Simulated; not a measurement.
## LaFe2Ge2: parallel and opposed starts

Aim: find out whether LaFe2Ge2 carries moments, and which collinear order costs least.

Main program and level: unnamed code; PBEsol; plane-wave spin-polarised DFT, collinear, default PAW files, self-consistent single point.

## (1) The starting structure

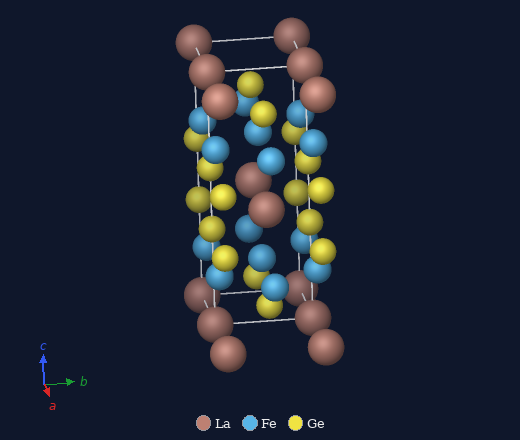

The cell as given, slightly off an axis (lanthanum pink, iron blue, germanium yellow). 2×1×1 cells are drawn. This picture shows the conventional cell, with its axes. Some periodic images of atoms are drawn too.

## (2) Start 1: ferro ++

A self-consistent run from these starting moments shows which magnetic state they lead to.

All moments start parallel, the simplest order.

Contents of input.yaml:

```yaml
crystal:
  lattice:
    - [-2.0405867247, 2.0405867247, 5.4789382642]
    - [2.0405867247, -2.0405867247, 5.4789382642]
    - [2.0405867247, 2.0405867247, -5.4789382642]
  atoms:
    - { symbol: La, position: [0.0, 0.0, 0.0] }
    - { symbol: Fe, position: [0.75, 0.25, 0.5], spin: 2.8 }
    - { symbol: Fe, position: [0.25, 0.75, 0.5], spin: 2.8 }
    - { symbol: Ge, position: [0.62101412, 0.62101412, 0.0] }
    - { symbol: Ge, position: [0.37898588, 0.37898588, 0.0] }
magnetization:
  spin_polarized: true
kpoints:
  mp_grid: { grid: [14, 14, 14] }
hamiltonian:
  xc: pbesol
scf:
  occupations: { method: fermi_dirac, width: 0.1 }
  lower_state_search: "off"
checkpoint:
  write: ground.run
  compress: false
  write_wavefunctions: false
  write_every: 100000
```

Started as:

```bash
$ dft run input.yaml --threads 4 --pin off --max-ram 8192MiB --backend cpu --events-out ev --progress --plain --runs-dir out
```

Numbers of over 12 decimals in the logs are rounded to 6 here.

The program printed:

```text
basis.fft_grid_basis auto: the FFT boxes are laid along the combinations [[1, 0, 1], [0, 1, 1], [0, 0, 1]] of the cell's own vectors, 4.081, 4.081 and 6.192 Å long. The dense box has 30×30×45 points. Along the cell's own vectors, as sized, it would have 45×45×45, 2.25 times as many. Of the 16 symmetry operations that the crystal satisfies within crystal.symmetry.tolerance (time reversal apart; of a slab, those that k [...]
Engine: dft, aarch64-unknown-linux-gnu
Pseudopotentials: kind: paw
Pseudopotential: La, paw, valence charge 11, recommended cutoff 420 eV (normal), La.paw
Pseudopotential: Fe, paw, valence charge 16, recommended cutoff 420 eV (normal), Fe.paw
Pseudopotential: Ge, paw, valence charge 14, recommended cutoff 420 eV (normal), Ge.paw
Functional definition: PBEsol
  exchange = pbesol_x
  correlation = pbesol_c
Crystal: 5 atoms, lattice volume = 91.257 Å³
Basis set: ecut = 420 eV, 1799 PW (Γ), FFT grids on a1+a3, a2+a3, a3
Bands: 46, of which v1, the nominal top of the filled ones, is band 36 counted from 1 (35 counted from 0)
Symmetry: 16 space group operations
Space group: I4/mmm (ITA 139), of the structure as read, at distance tolerance 4.5e-5 Å
Magnetic group: BNS 139.531 (UNI 1191), of the structure as read, at distance tolerance 4.5e-5 Å
k-points: 244 of 2744
Non-local potential: La, projectors of the file, l = 0: 3, l = 1: 2, l = 2: 2, l = 3: 3
Non-local potential: Fe, projectors of the file, l = 0: 3, l = 1: 2, l = 2: 3, l = 3: 1
Non-local potential: Ge, projectors of the file, l = 0: 2, l = 1: 2, l = 2: 3, l = 3: 1
PAW form: soft (Blöchl's): semilocal exchange-correlation on the pseudo side does not see the compensation charge
PAW frozen core: La, regenerated for the run's functional, and the local potential with it (the file was generated under x = pbe(κ = 0.804, μ = 0.219515), c = pbe(β = 0.066725))
PAW frozen core: Fe, regenerated for the run's functional, and the local potential with it (the file was generated under x = pbe(κ = 0.804, μ = 0.219515), c = pbe(β = 0.066725))
PAW frozen core: Ge, regenerated for the run's functional, and the local potential with it (the file was generated under x = pbe(κ = 0.804, μ = 0.219515), c = pbe(β = 0.066725))
PAW one-centre angular grid: La, 590 points (default); XC on 64 Gauss nodes
PAW one-centre angular grid: Fe, 590 points (default); XC on 64 Gauss nodes
PAW one-centre angular grid: Ge, 590 points (default); XC on 64 Gauss nodes
Initial density: superposition of atomic densities (chi_scale 0.1, normalization cell, long waves kept (reshape's long-wave potential 0.00 eV rms))
Starting moments: Σ|m| = 5.6 μB on 2 of 5 sites
Initial wavefunctions: pseudopotential atomic-orbital guess
Functional: x = pbesol(κ = 0.804, μ = 0.123457), c = pbesol(β = 0.046)
SCF iter   1: F=—  HF=-23569.135211 eV  |F-HF|=—  |Δ(HF+E_count)|=         —  Δρ=5.61e-2 (↑5.61e-2 ↓5.25e-2)  dr2=1.21e1  dr2_m=9.49e-2  M=5.154 μB ∫|m|=5.584 μB  β_m=1.00  ethr=3.10e-3  ⟨swp⟩=5.8  Hψ=72233  notcnv=0
preconditioner: auto → Kerker (q_TF=auto, 2.617 Å⁻¹)  [metal: Δε(μ)=0.003 eV  Ē_g=13.237 eV  σ=0.100 eV  W_gap=0.01  n_scr=32 (ndim 8)  ℏωp=28.3 eV  f_vac=0.000  D(μ)=4.11/eV (n_scr^D=32)]
spin=Collinear: Kerker preconditioning applied to the charge; magnetization (m = ρ↑ − ρ↓) channel mixes plain (no charge-response kernel on spin).
SCF iter   2: F=—  HF=-23568.475427 eV  |F-HF|=—  |Δ(HF+E_count)|=   6.60e-1  Δρ=2.98e-2 (↑1.52e-2 ↓2.98e-2)  dr2=1.61e0  dr2_m=8.52e-2  M=4.582 μB ∫|m|=5.113 μB  β_m=0.30  ethr=3.10e-3  ⟨swp⟩=3.1  Hψ=49595  notcnv=0
SCF iter   3: F=—  HF=-23568.263262 eV  |F-HF|=—  |Δ(HF+E_count)|=   2.12e-1  Δρ=1.21e-2 (↑1.19e-2 ↓1.21e-2)  dr2=6.14e-1  dr2_m=3.15e-3  M=4.836 μB ∫|m|=5.374 μB  β_m=0.30  ethr=2.27e-3  ⟨swp⟩=2.1  Hψ=34401  notcnv=0
SCF iter   4: F=—  HF=-23568.146336 eV  |F-HF|=—  |Δ(HF+E_count)|=   1.17e-1  Δρ=7.75e-3 (↑3.03e-3 ↓7.75e-3)  dr2=6.44e-2  dr2_m=1.28e-2  M=4.720 μB ∫|m|=5.240 μB  β_m=0.30  ethr=8.65e-4  ⟨swp⟩=2.6  Hψ=42731  notcnv=0
SCF iter   5: F=—  HF=-23568.151524 eV  |F-HF|=—  |Δ(HF+E_count)|=   5.19e-3  Δρ=6.13e-3 (↑2.12e-3 ↓6.13e-3)  dr2=3.88e-2  dr2_m=9.19e-3  M=4.701 μB ∫|m|=5.223 μB  β_m=0.30  ethr=9.07e-5  ⟨swp⟩=2.0  Hψ=41133  notcnv=0
SCF iter   6: F=—  HF=-23568.150189 eV  |F-HF|=—  |Δ(HF+E_count)|=   1.33e-3  Δρ=3.00e-3 (↑2.02e-3 ↓3.00e-3)  dr2=3.76e-3  dr2_m=4.66e-3  M=4.705 μB ∫|m|=5.231 μB  β_m=0.30  ethr=5.46e-5  ⟨swp⟩=2.0  Hψ=40507  notcnv=0
SCF iter   7: F=—  HF=-23568.151099 eV  |F-HF|=—  |Δ(HF+E_count)|=   9.10e-4  Δρ=2.68e-3 (↑2.68e-3 ↓1.11e-3)  dr2=7.77e-3  dr2_m=1.84e-3  M=4.715 μB ∫|m|=5.245 μB  β_m=1.00  ethr=5.29e-6  ⟨swp⟩=2.0  Hψ=39296  notcnv=0
SCF iter   8: F=—  HF=-23568.154168 eV  |F-HF|=—  |Δ(HF+E_count)|=   3.07e-3  Δρ=1.60e-3 (↑1.60e-3 ↓8.37e-4)  dr2=4.74e-3  dr2_m=2.55e-4  M=4.696 μB ∫|m|=5.233 μB  β_m=0.30  ethr=5.29e-6  ⟨swp⟩=1.9  Hψ=31183  notcnv=0
SCF iter   9: F=—  HF=-23568.153801 eV  |F-HF|=—  |Δ(HF+E_count)|=   3.66e-4  Δρ=1.39e-3 (↑8.00e-4 ↓1.39e-3)  dr2=7.88e-4  dr2_m=8.72e-4  M=4.672 μB ∫|m|=5.209 μB  β_m=0.30  ethr=5.29e-6  ⟨swp⟩=2.2  Hψ=40474  notcnv=0
Mixer restart at iter 9: flushing history
spin-set hold released at iteration 9 (site moments contracting): the magnetisation degrees of freedom join the quasi-Newton model from the next iteration; the mixer history was flushed
SCF iter  10: F=—  HF=-23568.154247 eV  |F-HF|=—  |Δ(HF+E_count)|=   4.45e-4  Δρ=1.54e-3 (↑6.76e-4 ↓1.54e-3)  dr2=1.17e-3  dr2_m=9.62e-4  M=4.661 μB ∫|m|=5.198 μB  β_m=0.65  ethr=1.11e-6  ⟨swp⟩=1.7  Hψ=26186  notcnv=0
SCF iter  11: F=—  HF=-23568.155619 eV  |F-HF|=—  |Δ(HF+E_count)|=   1.37e-3  Δρ=1.70e-3 (↑1.70e-3 ↓1.01e-3)  dr2=6.07e-3  dr2_m=1.17e-4  M=4.649 μB ∫|m|=5.184 μB  β_m=0.55  ethr=1.11e-6  ⟨swp⟩=2.2  Hψ=40078  notcnv=0
SCF iter  12: F=—  HF=-23568.155128 eV  |F-HF|=—  |Δ(HF+E_count)|=   4.91e-4  Δρ=9.56e-4 (↑3.35e-4 ↓9.56e-4)  dr2=5.89e-4  dr2_m=3.34e-4  M=4.622 μB ∫|m|=5.157 μB  β_m=0.70  ethr=1.11e-6  ⟨swp⟩=2.0  Hψ=41220  notcnv=0
SCF iter  13: F=—  HF=-23568.155173 eV  |F-HF|=—  |Δ(HF+E_count)|=   4.48e-5  Δρ=3.58e-4 (↑3.58e-4 ↓1.03e-4)  dr2=7.79e-5  dr2_m=3.12e-5  M=4.618 μB ∫|m|=5.152 μB  β_m=0.68  ethr=8.30e-7  ⟨swp⟩=2.0  Hψ=35297  notcnv=0
SCF iter  14: F=—  HF=-23568.155159 eV  |F-HF|=—  |Δ(HF+E_count)|=   1.37e-5  Δρ=1.30e-4 (↑1.30e-4 ↓2.55e-5)  dr2=1.05e-5  dr2_m=3.92e-6  M=4.613 μB ∫|m|=5.146 μB  β_m=0.72  ethr=1.10e-7  ⟨swp⟩=2.0  Hψ=32653  notcnv=0
SCF iter  15: F=—  HF=-23568.155159 eV  |F-HF|=—  |Δ(HF+E_count)|=   3.75e-7  Δρ=6.13e-5 (↑2.05e-5 ↓6.13e-5)  dr2=7.95e-6  dr2_m=4.33e-7  M=4.609 μB ∫|m|=5.142 μB  β_m=0.83  ethr=1.48e-8  ⟨swp⟩=2.0  Hψ=34632  notcnv=0
SCF iter  16: F=—  HF=-23568.155160 eV  |F-HF|=—  |Δ(HF+E_count)|=   8.99e-8  Δρ=4.14e-5 (↑2.62e-5 ↓4.14e-5)  dr2=4.91e-6  dr2_m=6.29e-8  M=4.609 μB ∫|m|=5.142 μB  β_m=0.68  ethr=1.12e-8  ⟨swp⟩=1.0  Hψ=22456  notcnv=0
SCF iter  17: F=-23568.155159 eV  HF=-23568.155159 eV  |F-HF|=8.36e-8  |Δ(HF+E_count)|=   3.72e-7  Δρ=4.01e-6 (↑4.01e-6 ↓3.82e-6)  dr2=7.98e-8  dr2_m=3.60e-10  M=4.610 μB ∫|m|=5.142 μB  ethr=1.41e-10  ⟨swp⟩=2.1  Hψ=64694  notcnv=0
SCF 1 converged in 17 iterations: F = -23568.155159 eV  dr2 = 7.98e-8
  greatest PAW one-centre occupation: 1.002 electrons in one spin orbital (limit 2), on the Fe atom at site 2 (counted from 0), in its partial waves of l = 1
SCF converged after 17 iterations
Magnetization: 4.6096 μB (37.8048 up, 33.1952 down)
Absolute magnetization: 5.1498 μB (∫|ρ↑−ρ↓|, with the PAW one-centre terms)
Spin contamination: 0.2449 ħ² per cell (⟨S²⟩ above its minimum at these occupations)
Per-site moments (μB) at R_I (Å): [(0.00262192, 1.310064), (2.332176, 1.023941), (2.332176, 1.023941), (-0.046166, 1.023941), (-0.046166, 1.023941)]
Free energy (F): -23568.155159 eV
Harris-Foulkes:  -23568.155159 eV  (|F-HF|=8.36e-8)
Internal energy: -23568.009574 eV  (E = F + TS)
E sigma→0 (E₀):  -23568.082367 eV
Entropy (-TS):   -0.145585 eV (-29.117 meV/atom)
Fermi energy:    13.393115 eV
--- Per-component energies (eV) ---
  E_band       = -753.127520
  E_kinetic    = 1114.038156
  E_local      = -10626.492041  (includes V_loc(G=0)·N_el)
  E_nonlocal   = 1383.681981
  E_hartree    = 4623.579094
  E_xc         = -521.899515
  E_vxc        = -578.730279  (∫ρ·V_xc dr)
  E_paw        = -11960.639889  (= ΣΔE_a)
  E_vpaw       = -1292.762029  (= ΣTr[D̂ρ^β])
  E_aug_tail   = 0.002177  (compensation charges beyond the density's cutoff)
  E_ewald      = -7582.643322
  E_core_change = 2.363785  (= ΣΔE_core)
  E_smearing   = -0.145585  (= −TS)
  E_closure    = 0.000000  (closes the sum)
  Σ components = -23568.155159   (vs F -23568.155159, Δ=0.00e0)
```

The job ended after 58 s (4 threads of Arm Neoverse V1, shared host; peak memory 1.4 GiB).

Site moment by atom:

```csv
atom,site moment (μB)
La1,0.00
Fe2,2.33
Fe3,2.33
Ge4,-0.05
Ge5,-0.05
```

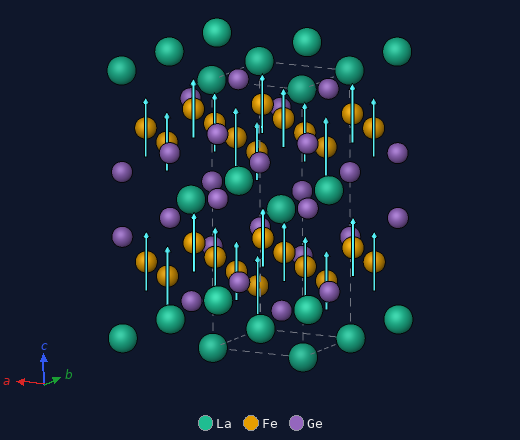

Site moment as arrows, the longest 2.33 μB. Up and down stand for the sign. Arrows give size and sign along the axis of quantisation, drawn up and down the page. 2×2×1 conventional cells are drawn. Some periodic images of atoms are drawn too.

The run ends ferromagnetic, with moments up to 2.33 μB.

## (3) Order 2, typed as antiferro +−

Opposed moments come next; the k mesh has the same density, so that energies compare.

Changes to input.yaml since step 2:

```diff
@@ -8,3 +8,3 @@
     - { symbol: Fe, position: [0.75, 0.25, 0.5], spin: 2.8 }
-    - { symbol: Fe, position: [0.25, 0.75, 0.5], spin: 2.8 }
+    - { symbol: Fe, position: [0.25, 0.75, 0.5], spin: -2.8 }
     - { symbol: Ge, position: [0.62101412, 0.62101412, 0.0] }
@@ -25 +25,6 @@
   write_every: 100000
+output:
+  write_density: true
+  write_potential: true
+  elf: true
+  volumetric_format: npy
```

The program printed:

```text
[...]
Crystal: 5 atoms, lattice volume = 91.257 Å³
Basis set: ecut = 420 eV, 1799 PW (Γ)
Bands: 46, of which v1, the nominal top of the filled ones, is band 36 counted from 1 (35 counted from 0)
Symmetry: 8 space group operations
[...]
k-points: 244 of 2744 (time reversal used)
[...]
Starting moments: Σ|m| = 5.6 μB on 2 of 5 sites
Starting magnetic order: antiferromagnet; an inversion exchanges its spin sublattices: spin-degenerate at every k-point
[...]
SCF iter   1: F=—  HF=-23569.008792 eV  |F-HF|=—  |Δ(HF+E_count)|=         —  Δρ=5.68e-2 (↑5.68e-2 ↓5.68e-2)  dr2=1.31e1  dr2_m=1.27e-1  M=-0.000 μB ∫|m|=5.511 μB  β_m=1.00  ethr=3.10e-3  ⟨swp⟩=5.9  Hψ=73535  notcnv=0
[...]
SCF iter  22: F=-23568.032417 eV  HF=-23568.032417 eV  |F-HF|=3.88e-8  |Δ(HF+E_count)|=   3.30e-8  Δρ=4.19e-6 (↑2.03e-6 ↓4.19e-6)  dr2=4.08e-8  dr2_m=1.14e-9  M=0.000 μB ∫|m|=4.517 μB  ethr=1.41e-10  ⟨swp⟩=1.0  Hψ=49757  notcnv=0
SCF 1 converged in 22 iterations: F = -23568.032417 eV  dr2 = 4.08e-8
[...]
SCF converged after 22 iterations
Magnetization: 0.0001 μB (35.5000 up, 35.5000 down)
Absolute magnetization: 4.5233 μB (∫|ρ↑−ρ↓|, with the PAW one-centre terms)
[...]
Per-site moments (μB) at R_I (Å): [(8.594311210295211e-7, 1.310064), (2.008589, 1.023941), (-2.008544, 1.023941), (-3.5011132684283224e-7, 1.023941), (-3.501113266596915e-7, 1.023941)]
Free energy (F): -23568.032417 eV
[...]
Internal energy: -23567.811659 eV  (E = F + TS)
E sigma→0 (E₀):  -23567.922038 eV
Entropy (-TS):   -0.220759 eV (-44.152 meV/atom)
Fermi energy:    13.446612 eV
[...]
--- Band table (eV; the first three rows and the last of 488) ---
  k-point 0 ↑: bands = [... 32 lower, 12.8269, 13.0636, 13.0636, 13.2450, 13.4128, 13.9969, 14.9325, 14.9325, ... 6 higher]
  k-point 1 ↑: bands = [... 32 lower, 12.7617, 12.9394, 13.1453, 13.3130, 13.3999, 14.0496, 14.6232, 15.0105, ... 6 higher]
  k-point 2 ↑: bands = [... 32 lower, 12.6886, 12.7055, 13.2844, 13.2965, 13.3938, 14.1655, 14.1777, 15.2123, ... 6 higher]
  k-point 243 ↓: bands = [... 32 lower, 12.6642, 13.3548, 13.4689, 13.4689, 14.0024, 14.1810, 15.1445, 15.4205, ... 6 higher]
```

Run time: 2.5 min. Hardware: 4 threads; peak memory 1.5 GiB.

Site moment by atom:

```csv
atom,site moment (μB)
La1,0.00
Fe2,2.01
Fe3,-2.01
Ge4,0.00
Ge5,0.00
```

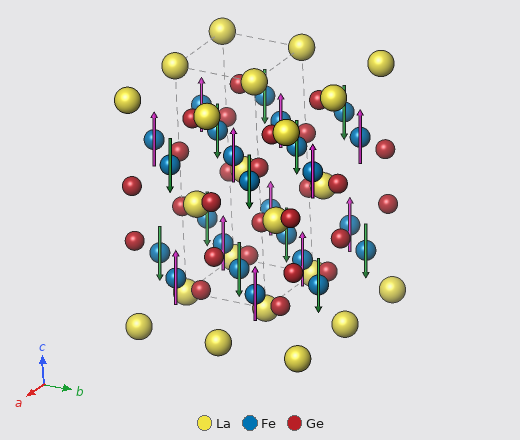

Site moment as arrows, the longest 2.01 μB. Up and down stand for the sign. Arrows give size and sign along the axis of quantisation, drawn up and down the page. The two directions have two colours. 2×2×1 conventional cells are drawn. Some periodic images of atoms are drawn too.

The run ends antiferromagnetic, with moments up to 2.01 μB, 24.5 meV an atom above the first run in free energy.

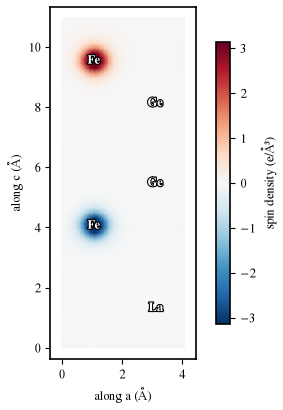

Spin density in the ac plane of the conventional cell at fractional y = 0.000, with atoms of La and Fe and Ge within 0.2 Å of it. The map starts off the cell's origin, so that atoms lie inside it.

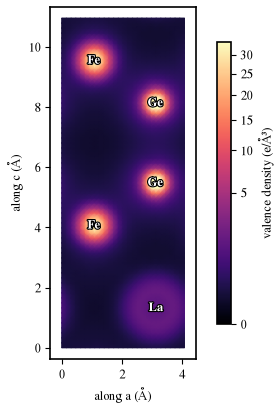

Valence density in the ac plane of the conventional cell at fractional y = 0.000, with atoms of La and Fe and Ge within 0.2 Å of it. It is the smooth field of the valence electrons, not physical close to the nuclei. The map starts off the cell's origin, so that atoms lie inside it. The colour scale is stretched toward low values.

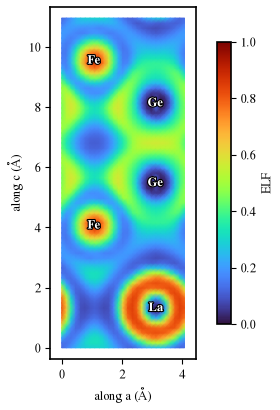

ELF in the ac plane of the conventional cell at fractional y = 0.000, with atoms of La and Fe and Ge within 0.2 Å of it. It is the smooth field of the valence electrons, not physical close to the nuclei. The map starts off the cell's origin, so that atoms lie inside it.

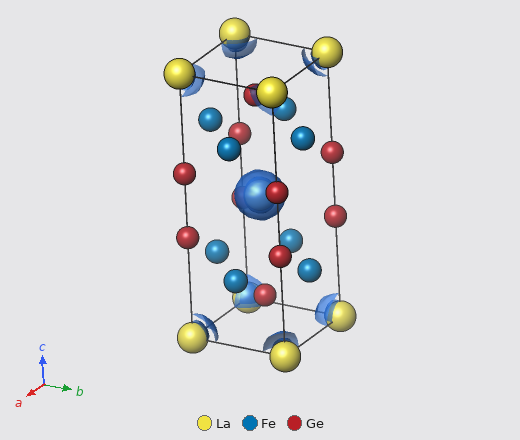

Surface of ELF = 0.77.

## (4) Start 3: antiferro q=(1/2,1/2,1/2) +−−+

Wavevectors q are in fractions of the reciprocal vectors of the first cell as typed.

The cell is doubled to 10 atoms to hold this order.

input.yaml, the sections that differ from step 3:

```yaml
crystal:
  lattice:
    - [-4.0811734494, 4.0811734494, 10.9578765284]
    - [0.0, 0.0, 10.9578765284]
    - [0.0, 4.0811734494, 0.0]
  atoms:
    - { symbol: La, position: [0.0, 0.0, 0.0] }
    - { symbol: La, position: [0.5, 0.0, 0.0] }
    - { symbol: Fe, position: [0.0, 0.25, 0.5], spin: 2.8 }
    - { symbol: Fe, position: [0.5, 0.25, 0.5], spin: -2.8 }
    - { symbol: Fe, position: [0.5, 0.75, 0.5], spin: -2.8 }
    - { symbol: Fe, position: [0.0, 0.75, 0.5], spin: 2.8 }
    - { symbol: Ge, position: [0.0, 0.62101412, 0.0] }
    - { symbol: Ge, position: [0.5, 0.62101412, 0.0] }
    - { symbol: Ge, position: [0.0, 0.37898588, 0.0] }
    - { symbol: Ge, position: [0.5, 0.37898588, 0.0] }
kpoints:
  mp_grid: { grid: [7, 14, 14] }
# magnetization, hamiltonian, scf, checkpoint: as in step 3
# output: removed
```

The program printed:

```text
[...]
Crystal: 10 atoms, lattice volume = 182.514 Å³
Basis set: ecut = 420 eV, 3589 PW (Γ)
Bands: 92, of which v1, the nominal top of the filled ones, is band 71 counted from 1 (70 counted from 0)
Symmetry: 16 space group operations
[...]
k-points: 144 of 1372
[...]
Starting moments: Σ|m| = 11.2 μB on 4 of 10 sites
[...]
Free energy (F): -47136.258574 eV
[...]
Internal energy: -47135.869777 eV  (E = F + TS)
E sigma→0 (E₀):  -47136.064175 eV
Entropy (-TS):   -0.388797 eV (-38.880 meV/atom)
Fermi energy:    13.408903 eV
[...]
[key lines of the parts left out:]
SCF converged after 18 iterations
Magnetization: 0.0000 μB (71.0000 up, 71.0000 down)
```

The job ended after 81 s (4 threads; peak memory 2.8 GiB; 5.4 min of CPU time).

Site moment by atom:

```csv
atom,site moment (μB)
La1,0.00
La2,0.00
Fe3,2.14
Fe4,-2.14
Fe5,-2.14
Fe6,2.14
Ge7,0.00
Ge8,0.00
Ge9,0.00
Ge10,0.00
```

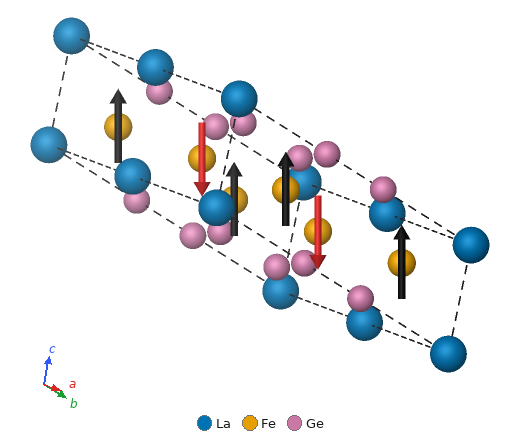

Site moment as arrows, the longest 2.14 μB. Up and down stand for the sign. Arrows give size and sign along the axis of quantisation, drawn up and down the page. The two directions have two colours. Some periodic images of atoms are drawn too.

The run ends antiferromagnetic, with moments up to 2.14 μB, 5.17 meV an atom above the first run in free energy.

[end of part 1 of 2]

[Logs and program files are shortened in this print: banners, set-up blocks, solver, clock and traceback lines can be left out without a mark of their own.]

[Logs are printed without paths, hosts, clocks, repeated set-up lines and the standing remarks that a program may print on its own settings, such as how far it seeks lower states.]

[Hosts, paths, dates, database ids (printed as entryN), source tags and the programs' standing remarks are cut or masked in the printed files.]

[Where a cell is said to come from a database of computed structures, the database is the Materials Project.]
